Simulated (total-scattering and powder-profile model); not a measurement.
# FeHO₂ on a powder diffractometer, simulated

FeHO₂ in the orthorhombic space group Pnma; a = 9.951 Å, b = 3.018 Å and c = 4.598 Å. The scan is simulated, not measured: kinematic lines for Co Kα₁ and Kα₂ radiation, an instrument's peak width, crystallites of 60 nm, a background and counting noise; each point is the mean of three steps.

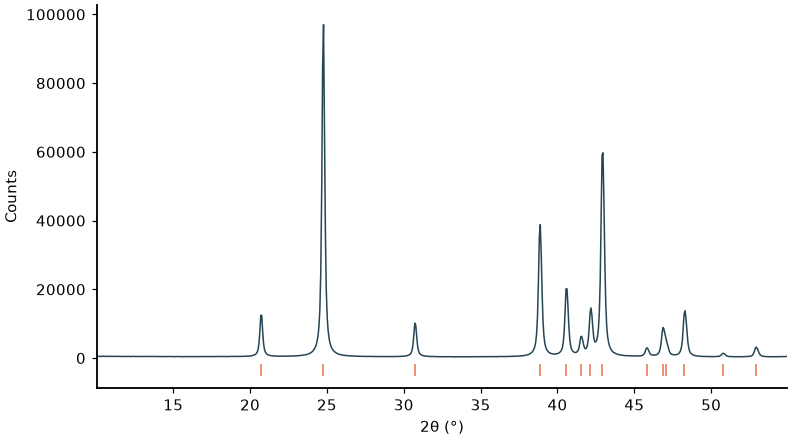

The ticks mark the lines that reach 0.4 % of the strongest. Of the 13 that reach 3 % of the strongest, 12 form maxima of their own and one merges with a neighbour. The highest peak, at 24.77°, is (101) with d = 4.174 Å. Kα₂ sets a second peak of half the height beside each line, 0.11° higher for (401) at 48.3°, where a line is 0.21° wide, so that the two merge.
